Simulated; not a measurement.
**B4Ru: from a guess to a relaxed structure**

The task: take a trial cell of B4Ru to zero force and stress.

Computed with an electronic-structure code (DFT PBE, scalar-relativistic, plane waves, PAW, unless a step's input says otherwise).

## Step 1: The starting structure

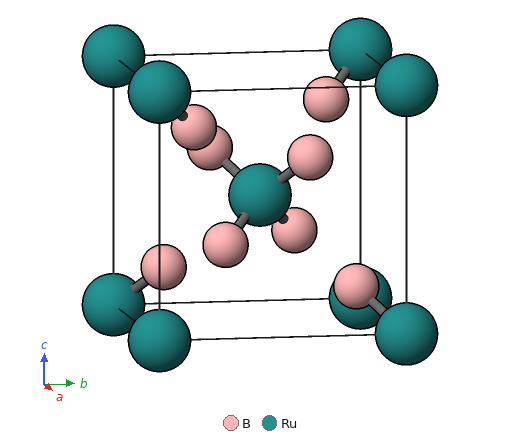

Start, viewed slightly off an axis; boron pink, ruthenium teal. Atoms on the faces are drawn again on the opposite ones. The cell drawn here is the conventional one.

Coordinates:

```
CELL_PARAMETERS angstrom
-2.36638 2.36638 2.36638
2.36638 -2.36638 2.36638
2.36638 2.36638 -2.36638
ATOMIC_POSITIONS crystal
B 0.00000 0.65750 0.00000
B 0.34250 0.34250 0.34250
B 0.00000 0.00000 0.65750
B 0.65750 0.00000 0.00000
Ru 0.00000 0.00000 0.00000
```

A structure generator made this guess: species swapped into a database cell of SiF4 (I-43m, No. 217), with Ru on the Si sites and B on the F sites. Lengths come from tabulated atomic sizes and are only a guess.

## Step 2: Probe: one point on a coarse mesh

input.yaml reads:

```yaml
crystal:
  lattice:
    - [-2.36638461, 2.36638461, 2.36638461]
    - [2.36638461, -2.36638461, 2.36638461]
    - [2.36638461, 2.36638461, -2.36638461]
  atoms:
    - { symbol: B, position: [0.0, 0.65750057, 0.0] }
    - { symbol: B, position: [0.34249943, 0.34249943, 0.34249943] }
    - { symbol: B, position: [0.0, 0.0, 0.65750057] }
    - { symbol: B, position: [0.65750057, 0.0, 0.0] }
    - { symbol: Ru, position: [0.0, 0.0, 0.0] }
basis:
  ecutwfc: 420
kpoints:
  mp_grid: { grid: [6, 6, 6] }
hamiltonian:
  xc: pbe
scf:
  occupations: { method: gaussian, width: 0.1 }
  lower_state_search: "off"
output:
  forces: true
  stress: true
  eigenvalues: true
```

Launch:

```console
$ dft run input.yaml --threads 1 --pin off --max-ram 2560MiB --backend cpu --events-out ev --progress --plain --runs-dir out
```

The program printed, shortened:

```text
Warning: RAYON_NUM_THREADS=1 ignored (pool sized by the plan → 1); use --threads N
[...]
Pseudopotentials: kind: paw
Pseudopotential: B, paw, valence charge 3, recommended cutoff 420 eV (normal), B.paw
Pseudopotential: Ru, paw, valence charge 16, recommended cutoff 420 eV (normal), Ru.paw
Functional definition: PBE
[...]
Crystal: 5 atoms, lattice volume = 53.005 Å³
Basis set: ecut = 420 eV, 1055 PW (Γ), exchange–correlation on 60×60×60 points (8 copies of the dense FFT grid, shifted against one another)
Bands: 19, of which v1, the nominal top of the filled ones, is band 14 counted from 1 (13 counted from 0)
Symmetry: 24 space group operations
Space group: I-43m (ITA 217), of the structure as read, at distance tolerance 3.8e-5 Å
k-points: 16 of 216 (time reversal used)
[...]
SCF iter   1: F=—  HF=-6466.206346 eV  |F-HF|=—  |Δ(HF+E_count)|=         —  Δρ=3.77e-2  dr2=8.22e-1  ethr=1.77e-3  ⟨swp⟩=6.9  Hψ=3764  notcnv=0  defer=7
[...]
SCF iter   7: F=-6466.026509 eV  HF=-6466.026509 eV  |F-HF|=1.91e-8  |Δ(HF+E_count)|=   1.60e-7  Δρ=1.48e-5  dr2=8.76e-8  ethr=3.57e-10  ⟨swp⟩=10.5  Hψ=2229  notcnv=0
[...]
SCF converged after 7 iterations
Free energy (F): -6466.026509 eV
[...]
E sigma→0 (E₀):  -6466.017816 eV
Entropy (-TS):   -0.017386 eV (-3.477 meV/atom)
Fermi energy:    11.068037 eV
[...]
--- Forces (eV/Å), atoms counted from 1 ---
  atom   1  B    -20.00910968    20.00910968   -20.00910968
  atom   2  B     20.00910968    20.00910968    20.00910968
  atom   3  B    -20.00910968   -20.00910968    20.00910968
  atom   4  B     20.00910968   -20.00910968   -20.00910968
  atom   5  Ru    -0.00000000    -0.00000000    -0.00000000
[...]
--- Stress (GPa, compression-positive) ---
      185.323675      -0.000000      -0.000000
       -0.000000     185.323675       0.000000
        0.000000       0.000000     185.323675
  P = ⅓ Tr σ = 185.3237 GPa (1853.237 kbar)
--- Band table (eV; the first three rows and the last of 16) ---
  k-point 0: bands = ["-65.0560", "-36.0035", "-36.0035", "-36.0035", "-0.5121", "1.5129", "1.5129", "1.5129", "2.3596", "2.3596", "10.0533", "10.0533", "10.0533", "10.1703", "10.1703", "10.1703", "10.9892", "10.9892", "10.9892", "14.2976", "18.9580", "18.9580", "22.5664", "22.5664"]
[...]
```

Wall time 5 s (1 thread of Intel Xeon at 2.50GHz (Skylake/Cascade Lake), shared host); peak memory 0.33 GiB.

Read-out: pressure 185.3 GPa, largest force 34.66 eV/Å, gap on this mesh none (metal). A guess like this is first relaxed loosely on the coarse mesh.

## Step 3: Rough relaxation on the coarse mesh

input.yaml: that of step 2 with these lines changed.

```diff
@@ -24 +24,6 @@
   eigenvalues: true
+relax:
+  adjacent_minimum: "off"
+  f_tol: 0.04
+  max_steps: 70
+  cell: { stress_tol: 0.4 }
```

Launch:

```console
$ dft run input.yaml --threads 1 --pin off --max-ram 2560MiB --backend cpu --events-out ev --progress --plain --runs-dir out
```

The program printed:

```text
Warning: RAYON_NUM_THREADS=1 ignored (pool sized by the plan → 1); use --threads N
Engine: dft, x86_64-unknown-linux-gnu
[... 4 set-up lines as earlier in the session ...]
  parameter kappa = 0.804
  parameter beta = 0.06672455060314922
  exchange = pbe_x(kappa = kappa, mu = beta*pi^2/3)
  correlation = pbe_c(beta = beta)
Crystal: 5 atoms, lattice volume = 53.005 Å³
Basis set: ecut = 420 eV, 1055 PW (Γ), exchange–correlation on 60×60×60 points (8 copies of the dense FFT grid, shifted against one another)
Bands: 19, of which v1, the nominal top of the filled ones, is band 14 counted from 1 (13 counted from 0)
[... 2 set-up lines as earlier in the session ...]
k-points: 16 of 216 (time reversal used)
Non-local potential: B, projectors of the file, l = 0: 2, l = 1: 2, l = 2: 1
Non-local potential: Ru, projectors of the file, l = 0: 3, l = 1: 2, l = 2: 2, l = 3: 1
PAW form: soft (Blöchl's): semilocal exchange-correlation on the pseudo side does not see the compensation charge
PAW one-centre angular grid: B, 110 points (default); XC on 64 Gauss nodes
PAW one-centre angular grid: Ru, 590 points (default); XC on 64 Gauss nodes
Initial density: superposition of atomic densities (neutral atoms: chi_scale 0, normalization atom), corrected by the library's trained network
Initial wavefunctions: pseudopotential atomic-orbital guess
Functional: x = pbe(κ = 0.804, μ = 0.2195149727645171), c = pbe(β = 0.06672455060314922)
SCF iter   1: F=—  HF=-6466.206415 eV  |F-HF|=—  |Δ(HF+E_count)|=         —  Δρ=3.77e-2  dr2=8.22e-1  ethr=1.77e-3  ⟨swp⟩=6.9  Hψ=3768  notcnv=0  defer=7
automatic band count: the SCF goes on with 24 bands, as 19 were too few: the levels above may hold too much charge
preconditioner: auto → Kerker (q_TF=auto, 2.453 Å⁻¹)  [metal: Δε(μ)=0.016 eV  Ē_g=12.146 eV  σ=0.100 eV  W_gap=0.09  n_scr=12 (ndim 8)  ℏωp=22.8 eV  f_vac=0.000  D(μ)=3.04/eV (n_scr^D=18)]
SCF iter   2: F=—  HF=-6466.053593 eV  |F-HF|=—  |Δ(HF+E_count)|=   1.53e-1  Δρ=1.29e-2  dr2=5.26e-2  ethr=1.77e-3  ⟨swp⟩=2.0  Hψ=778  notcnv=0  defer=36
SCF iter   3: F=—  HF=-6466.026226 eV  |F-HF|=—  |Δ(HF+E_count)|=   2.74e-2  Δρ=5.47e-3  dr2=6.86e-3  ethr=1.88e-4  ⟨swp⟩=2.3  Hψ=602  notcnv=0  defer=36
SCF iter   4: F=—  HF=-6466.026292 eV  |F-HF|=—  |Δ(HF+E_count)|=   6.53e-5  Δρ=8.70e-4  dr2=3.77e-4  ethr=2.45e-5  ⟨swp⟩=2.7  Hψ=573  notcnv=0  defer=36
SCF iter   5: F=—  HF=-6466.026512 eV  |F-HF|=—  |Δ(HF+E_count)|=   2.20e-4  Δρ=1.93e-4  dr2=2.04e-5  ethr=1.35e-6  ⟨swp⟩=2.4  Hψ=524  notcnv=0  defer=36
SCF iter   6: F=—  HF=-6466.026510 eV  |F-HF|=—  |Δ(HF+E_count)|=   2.27e-6  Δρ=7.11e-5  dr2=3.46e-6  ethr=7.30e-8  ⟨swp⟩=1.4  Hψ=421  notcnv=0  defer=36
SCF iter   7: F=-6466.026509 eV  HF=-6466.026509 eV  |F-HF|=1.86e-8  |Δ(HF+E_count)|=   1.58e-7  Δρ=1.47e-5  dr2=8.70e-8  ethr=3.57e-10  ⟨swp⟩=10.5  Hψ=2229  notcnv=0
SCF 1 converged in 7 iterations: F = -6466.026509 eV  dr2 = 8.70e-8
relax step   1: F+E_penalty+E_count = -6466.02650934 eV  Δ(F+E_penalty+E_count) = +0.000e0 eV  max|allowed force component| = 2.001e1 eV/Å  Δτ_max = 0.0000 Å  P = +185.324 GPa  Ω = 53.005 Å³  (7 SCF iters, dr2 threshold 1.00e-7 eV, accepted)
Crystal: 5 atoms, lattice volume = 53.451 Å³
Bands: 24, of which v1, the nominal top of the filled ones, is band 14 counted from 1 (13 counted from 0)
Initial density: handed on by an earlier stage of this run
Initial wavefunctions: those handed on with the density
SCF iter   1: F=—  HF=-6487.018102 eV  |F-HF|=—  |Δ(HF+E_count)|=         —  Δρ=8.70e-2  dr2=4.93e0  ethr=3.10e-3  ⟨swp⟩=5.9  Hψ=1868  notcnv=0  defer=7
preconditioner: auto → none  [insulator: Δε(μ)=0.269 eV  Ē_g=10.468 eV  σ=0.100 eV  W_gap=0.91  n_scr=12 (ndim 8)  ℏωp=22.7 eV  f_vac=0.000  D(μ)=0.39/eV (n_scr^D=0)  ε∞_Penn≈5.7]
SCF iter   2: F=—  HF=-6486.149898 eV  |F-HF|=—  |Δ(HF+E_count)|=   8.68e-1  Δρ=3.00e-2  dr2=4.70e-1  ethr=3.10e-3  ⟨swp⟩=2.2  Hψ=789  notcnv=0  defer=37
SCF iter   3: F=—  HF=-6486.071111 eV  |F-HF|=—  |Δ(HF+E_count)|=   7.88e-2  Δρ=5.40e-3  dr2=6.28e-3  ethr=1.68e-3  ⟨swp⟩=2.0  Hψ=586  notcnv=0  defer=37
SCF iter   4: F=—  HF=-6486.071159 eV  |F-HF|=—  |Δ(HF+E_count)|=   4.81e-5  Δρ=6.08e-4  dr2=8.25e-5  ethr=2.24e-5  ⟨swp⟩=2.1  Hψ=607  notcnv=0  defer=37
SCF iter   5: F=—  HF=-6486.071204 eV  |F-HF|=—  |Δ(HF+E_count)|=   4.48e-5  Δρ=1.01e-4  dr2=5.63e-6  ethr=2.95e-7  ⟨swp⟩=2.2  Hψ=581  notcnv=0  defer=37
SCF iter   6: F=-6486.071202 eV  HF=-6486.071202 eV  |F-HF|=8.94e-8  |Δ(HF+E_count)|=   1.23e-6  Δρ=1.22e-5  dr2=1.12e-7  ethr=1.79e-9  ⟨swp⟩=11.1  Hψ=2105  notcnv=0
SCF 2 converged in 6 iterations: F = -6486.071202 eV  dr2 = 1.12e-7
relax step   2: F+E_penalty+E_count = -6486.07120227 eV  Δ(F+E_penalty+E_count) = -2.004e1 eV  max|allowed force component| = 9.581e0 eV/Å  Δτ_max = 0.1987 Å  P = +76.499 GPa  Ω = 53.451 Å³  energy of the carried Pulay correction = -8.148e-4 eV  (6 SCF iters, dr2 threshold 5.00e-7 eV, accepted)
Crystal: 5 atoms, lattice volume = 50.626 Å³
Basis set: ecut = 420 eV, 959 PW (Γ), exchange–correlation on 60×60×60 points (8 copies of the dense FFT grid, shifted against one another)
SCF iter   1: F=—  HF=-6494.748683 eV  |F-HF|=—  |Δ(HF+E_count)|=         —  Δρ=6.43e-2  dr2=2.85e0  ethr=3.10e-3  ⟨swp⟩=5.3  Hψ=1725  notcnv=0  defer=10
preconditioner: auto → none  [insulator: Δε(μ)=0.180 eV  Ē_g=10.601 eV  σ=0.100 eV  W_gap=0.77  n_scr=12 (ndim 8)  ℏωp=23.3 eV  f_vac=0.000  D(μ)=0.74/eV (n_scr^D=0)  ε∞_Penn≈5.8]
SCF iter   2: F=—  HF=-6494.296725 eV  |F-HF|=—  |Δ(HF+E_count)|=   4.52e-1  Δρ=2.35e-2  dr2=3.09e-1  ethr=3.10e-3  ⟨swp⟩=2.6  Hψ=676  notcnv=0  defer=52
SCF iter   3: F=—  HF=-6494.245074 eV  |F-HF|=—  |Δ(HF+E_count)|=   5.17e-2  Δρ=3.72e-3  dr2=3.10e-3  ethr=1.10e-3  ⟨swp⟩=2.0  Hψ=528  notcnv=0  defer=56
SCF iter   4: F=—  HF=-6494.244895 eV  |F-HF|=—  |Δ(HF+E_count)|=   1.79e-4  Δρ=3.63e-4  dr2=1.90e-5  ethr=1.11e-5  ⟨swp⟩=2.6  Hψ=595  notcnv=0  defer=56
SCF iter   5: F=—  HF=-6494.244907 eV  |F-HF|=—  |Δ(HF+E_count)|=   1.20e-5  Δρ=4.12e-5  dr2=5.28e-7  ethr=6.78e-8  ⟨swp⟩=2.9  Hψ=615  notcnv=0  defer=56
SCF iter   6: F=-6494.244907 eV  HF=-6494.244907 eV  |F-HF|=6.06e-9  |Δ(HF+E_count)|=   2.24e-8  Δρ=6.50e-6  dr2=1.33e-8  ethr=1.79e-9  ⟨swp⟩=9.1  Hψ=1895  notcnv=0
SCF 3 converged in 6 iterations: F = -6494.244907 eV  dr2 = 1.33e-8
relax step   3: F+E_penalty+E_count = -6494.24490723 eV  Δ(F+E_penalty+E_count) = -8.174e0 eV  max|allowed force component| = 4.382e0 eV/Å  Δτ_max = 0.1945 Å  P = +35.690 GPa  Ω = 50.626 Å³  energy of the carried Pulay correction = +4.466e-3 eV  (6 SCF iters, dr2 threshold 5.00e-7 eV, accepted)
[... 10 lines left out ...]
relax step   4: F+E_penalty+E_count = -6497.51185044 eV  Δ(F+E_penalty+E_count) = -3.267e0 eV  max|allowed force component| = 6.881e-1 eV/Å  Δτ_max = 0.2000 Å  P = +7.344 GPa  Ω = 51.308 Å³  energy of the carried Pulay correction = +3.163e-3 eV  (6 SCF iters, dr2 threshold 5.00e-7 eV, accepted)
[... 11 lines left out ...]
relax step   5: F+E_penalty+E_count = -6497.65884153 eV  Δ(F+E_penalty+E_count) = -1.470e-1 eV  max|allowed force component| = 1.005e-2 eV/Å  Δτ_max = 0.0515 Å  P = +1.279 GPa  Ω = 52.451 Å³  energy of the carried Pulay correction = +1.021e-3 eV  (6 SCF iters, dr2 threshold 5.00e-7 eV, accepted)
[... 12 lines left out ...]
relax step   6: F+E_penalty+E_count = -6497.65958906 eV  Δ(F+E_penalty+E_count) = -7.475e-4 eV  max|allowed force component| = 1.791e-4 eV/Å  Δτ_max = 0.0008 Å  P = +0.434 GPa  Ω = 52.658 Å³  energy of the carried Pulay correction = +6.393e-4 eV  (6 SCF iters, dr2 threshold 5.00e-7 eV, accepted)
[... 13 lines left out ...]
relax step   7: F+E_penalty+E_count = -6497.65953839 eV  Δ(F+E_penalty+E_count) = +5.067e-5 eV  max|allowed force component| = 2.360e-4 eV/Å  Δτ_max = 0.0000 Å  P = +0.005 GPa  Ω = 52.764 Å³  energy of the carried Pulay correction = +4.428e-4 eV  (6 SCF iters, dr2 threshold 4.72e-7 eV, accepted)
Initial wavefunctions: pseudopotential atomic-orbital guess (no wavefunctions were taken with the density)
iter 1 solved again at ethr=6.82e-8 eV; its pass at ethr=3.10e-3 eV (dr2=1.91e-5 eV) is discarded
SCF iter   1: F=—  HF=-6497.659051 eV  |F-HF|=—  |Δ(HF+E_count)|=         —  Δρ=2.17e-5  dr2=3.77e-8  ethr=6.82e-8  ⟨swp⟩=3.1  Hψ=2728  notcnv=0
preconditioner: auto → none  [insulator: Δε(μ)=0.166 eV  Ē_g=10.318 eV  σ=0.100 eV  W_gap=0.68  n_scr=12 (ndim 8)  ℏωp=22.9 eV  f_vac=0.000  D(μ)=2.04/eV (n_scr^D=12)  ε∞_Penn≈5.9]
SCF iter   2: F=—  HF=-6497.659055 eV  |F-HF|=—  |Δ(HF+E_count)|=   4.19e-6  Δρ=1.04e-5  dr2=6.88e-9  ethr=1.34e-10  ⟨swp⟩=2.2  Hψ=595  notcnv=0
iter 3 did not close the SCF: its close was put off for the readings that it lacked (scf_convergence_deferred on its scf_iter line)
SCF iter   3: F=-6497.659055 eV  HF=-6497.659055 eV  |F-HF|=7.63e-10  |Δ(HF+E_count)|=   2.88e-8  Δρ=1.57e-6  dr2=1.53e-10  ethr=2.46e-11  ⟨swp⟩=2.1  Hψ=554  notcnv=0
iter 4 did not close the SCF: its close was put off for the readings that it lacked (scf_convergence_deferred on its scf_iter line)
SCF iter   4: F=-6497.659055 eV  HF=-6497.659055 eV  |F-HF|=0.00e0  |Δ(HF+E_count)|=  7.83e-10  Δρ=8.92e-8  dr2=1.14e-12  ethr=1.00e-12  ⟨swp⟩=2.1  Hψ=566  notcnv=0
iter 5 did not close the SCF: its close was put off for the readings that it lacked (scf_convergence_deferred on its scf_iter line)
SCF iter   5: F=-6497.659055 eV  HF=-6497.659055 eV  |F-HF|=2.73e-12  |Δ(HF+E_count)|=  3.64e-12  Δρ=5.01e-9  dr2=1.07e-14  ethr=1.00e-12  ⟨swp⟩=1.0  Hψ=384  notcnv=0
iter 6 did not close the SCF: its close was put off for the readings that it lacked (scf_convergence_deferred on its scf_iter line)
SCF iter   6: F=-6497.659055 eV  HF=-6497.659055 eV  |F-HF|=9.09e-13  |Δ(HF+E_count)|=  9.09e-13  Δρ=6.75e-10  dr2=1.88e-16  ethr=1.00e-12  ⟨swp⟩=1.0  Hψ=384  notcnv=0
SCF iter   7: F=-6497.659055 eV  HF=-6497.659055 eV  |F-HF|=2.73e-12  |Δ(HF+E_count)|=  9.09e-13  Δρ=1.96e-10  dr2=7.03e-18  ethr=1.00e-12  ⟨swp⟩=1.4  Hψ=839  notcnv=0
SCF 8 converged in 7 iterations: F = -6497.659055 eV  dr2 = 7.03e-18
relax step   8: F+E_penalty+E_count = -6497.65905549 eV  Δ(F+E_penalty+E_count) = +4.829e-4 eV  max|allowed force component| = 2.360e-4 eV/Å  Δτ_max = 0.0000 Å  P = -0.094 GPa  Ω = 52.764 Å³  stress off target by 9.40e-2 GPa  SCF on the basis re-selected at this cell (its energy is not comparable with the rows above)  (7 SCF iters)
basis re-selected at this cell: Δ(F+E_penalty+E_count) = +4.829e-4 eV, ΔP = -0.099 GPa vs the last step (what re-selecting the basis moved, of the pressure what is left beyond the Pulay correction that the steps carried, after the strain that the cell walked since its last selection, with what the two solves' SCF thresholds leave and, on support functions, any second-order correction that the steps lacked; it is no measure of the basis error at this ecutwfc). This SCF's stress stands 9.40e-2 GPa from its target on what of the cell is left free (relax.cell.stress_tol is 4.00e-1 GPa) and its largest allowed force component is 2.36e-4 eV/Å (relax.f_tol is 4.00e-2 eV/Å): within both
SCF converged after 7 iterations
Free energy (F): -6497.659055 eV
Harris-Foulkes:  -6497.659055 eV  (|F-HF|=2.73e-12)
Internal energy: -6497.648875 eV  (E = F + TS)
E sigma→0 (E₀):  -6497.653965 eV
Entropy (-TS):   -0.010180 eV (-2.036 meV/atom)
Fermi energy:    11.398016 eV
--- Per-component energies (eV) ---
  E_band       = -209.180750
  E_kinetic    = 687.270598
  E_local      = -2373.501227  (includes V_loc(G=0)·N_el)
  E_nonlocal   = 389.600882
  E_hartree    = 850.966421
  E_xc         = -313.238716
  E_vxc        = -384.338766  (∫ρ·V_xc dr)
  E_paw        = -3773.477602  (= ΣΔE_a)
  E_vpaw       = -230.144914  (= ΣTr[D̂ρ^β])
  E_aug_tail   = -0.000164  (compensation charges beyond the density's cutoff)
  E_ewald      = -1965.269066
  E_smearing   = -0.010180  (= −TS)
  E_closure    = 0.000000  (closes the sum)
  Σ components = -6497.659055   (vs F -6497.659055, Δ=0.00e0)
--- Forces (eV/Å), atoms counted from 1 ---
  atom   1  B      0.00023596    -0.00023596     0.00023596
  atom   2  B     -0.00023596    -0.00023596    -0.00023596
  atom   3  B      0.00023596     0.00023596    -0.00023596
  atom   4  B     -0.00023596     0.00023596     0.00023596
  atom   5  Ru    -0.00000000     0.00000000     0.00000000
  max |Σ_I F_I| component: 2.03e-19 eV/Å
--- Stress (GPa, compression-positive) ---
       -0.094024       0.000000       0.000000
       -0.000000      -0.094024      -0.000000
        0.000000      -0.000000      -0.094024
  P = ⅓ Tr σ = -0.0940 GPa (-0.940 kbar)
--- Band table (eV; the first three rows and the last of 16) ---
  k-point 0: bands = ["-62.8115", "-32.9167", "-32.9167", "-32.9167", "-1.1112", "4.3572", "4.3572", "4.3572", "7.8120", "7.8120", "8.9501", "8.9501", "8.9501", "8.9557", "8.9557", "8.9557", "15.4698", "15.4698", "15.4698", "17.1294", "17.1294", "17.1294", "18.3976", "19.0306"]
  k-point 1: bands = ["-62.8115", "-32.9164", "-32.9161", "-32.9161", "-0.7708", "4.0480", "4.0546", "4.5270", "7.0937", "7.4088", "7.7586", "8.4791", "8.7690", "9.7161", "9.7281", "10.2124", "15.2935", "15.3436", "15.3842", "16.2906", "17.2909", "17.4904", "19.2146", "19.8631"]
  k-point 2: bands = ["-62.8117", "-32.9161", "-32.9150", "-32.9150", "0.1942", "3.2007", "3.5731", "5.0158", "5.8444", "6.7372", "7.0716", "7.4195", "8.3791", "10.9854", "11.4401", "11.7752", "14.3389", "15.0080", "15.1534", "15.7904", "17.6770", "17.7937", "19.2515", "19.4607"]
  k-point 15: bands = ["-62.8121", "-32.9126", "-32.9126", "-32.9126", "3.8348", "3.8348", "4.3022", "4.3022", "4.3022", "4.8477", "5.0821", "5.0821", "5.0821", "11.9110", "11.9110", "13.9908", "15.1646", "15.1646", "15.1646", "19.5351", "19.5351", "19.5351", "22.4978", "22.4978"]
--- Relaxed structure (7 steps of the walk, 7 accepted, 1 SCFs on fresh bases) ---
  F+E_penalty+E_count = -6497.65905549 eV   max|allowed force component| = 2.360e-4 eV/Å   (the final SCF, on the basis selected at the relaxed cell)
  cell:  # Å, volume = 52.7641 Å³
    - [-2.3627954822990596, 2.3627954822990596, 2.362795482299059]
    - [2.3627954822990596, -2.3627954822990596, 2.362795482299059]
    - [2.3627954822990596, 2.3627954822990596, -2.362795482299059]
  atoms:
    - { symbol: B, position: [8.326672684688674e-17, 0.49999513712109345, 0.0] }
    - { symbol: B, position: [0.5000048628789066, 0.5000048628789066, 0.5000048628789066] }
    - { symbol: B, position: [-8.326672684688674e-17, -8.326672684688674e-17, 0.49999513712109334] }
    - { symbol: B, position: [0.49999513712109345, 8.326672684688674e-17, 0.0] }
    - { symbol: Ru, position: [1.1435878221519616e-17, 3.9585732305260235e-18, 2.1992073502922342e-18] }
```

Run time: 36 s. Hardware: 1 thread of Intel Xeon at 2.50GHz (Skylake/Cascade Lake), shared host; peak memory 0.35 GiB.

The steps of the relaxation:

```csv
step,energy from step 1 (eV/cell),largest force component (eV/Å),pressure (GPa),volume (Å³)
1,0.0000,20.0091,185.32,53.00
2,-20.0447,9.5809,76.50,53.45
3,-28.2184,4.3820,35.69,50.63
4,-31.4853,0.6881,7.34,51.31
5,-31.6323,0.0101,1.28,52.45
6,-31.6331,0.0002,0.43,52.66
7,-31.6330,0.0002,0.00,52.76
8,-31.6325,0.0002,-0.09,52.76
```

Step 1 is the start. Step 8 repeats the geometry before it on a plane-wave basis chosen anew for that cell, so its energy need not be comparable with the rows above.

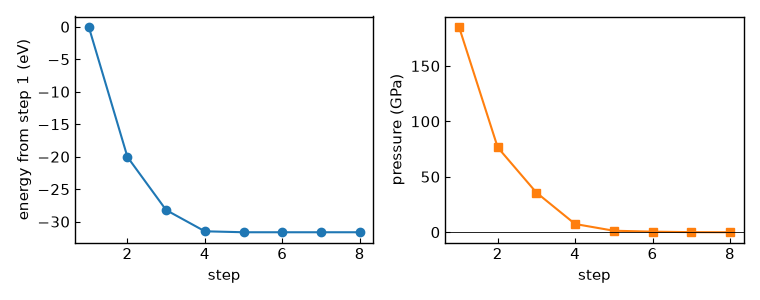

Energy and pressure along the relaxation.

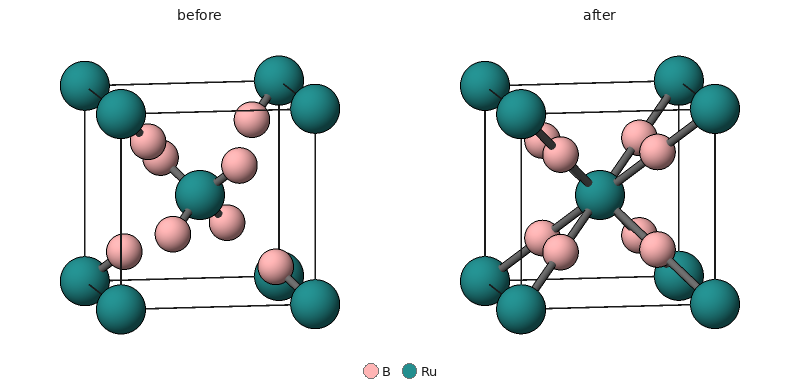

The structure before (left) and after (right) the relaxation, drawn at the same scale.

Lengths and angles in the start's conventional setting:

|  | before | after | change |
| --- | --- | --- | --- |
| a (Å) | 4.733 | 4.726 | -0.2 % |
| b (Å) | 4.733 | 4.726 | -0.2 % |
| c (Å) | 4.733 | 4.726 | -0.2 % |
| volume (Å³/atom) | 10.60 | 10.55 | -0.5 % |
| shortest distance (Å) | 1.404 | 2.046 | +45.8 % |
| space group (0.01 Å) | I-43m | Im-3m | changed |

[end of part 1 of 2]
